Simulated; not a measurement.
# How the atoms sit in ZnSe₂O₅

ZnSe₂O₅ (space group Pbcn, No. 60); a = 6.801 Å, b = 10.432 Å and c = 6.059 Å. Cell and atoms were relaxed with r²SCAN.

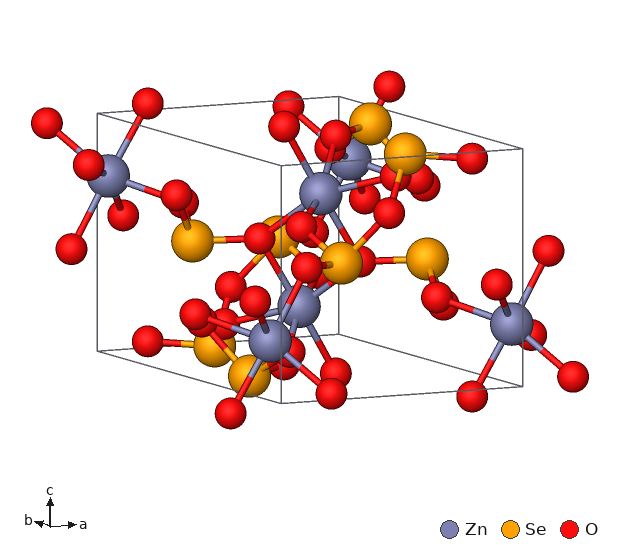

The frame is the conventional cell. Atoms beyond the cell are drawn where they complete the neighbours of those inside.

## Questions

1. How many O atoms surround each Zn, and how far away?
2. How many O atoms surround each Se, and how far away?

## Answers

1. Six O, 2.09–2.13 Å away.
2. Three O, two at 1.67–1.70 Å and one at 1.84 Å.

The run says nothing on whether this crystal structure is the stable one.

The run (cell relaxation, r2SCAN, ZnSe2O5, 32 atoms, k-mesh 4×3×5, cutoff 500 eV) took 1.8 min on 4 threads of Intel Xeon 6975P-C (Granite Rapids), shared host.
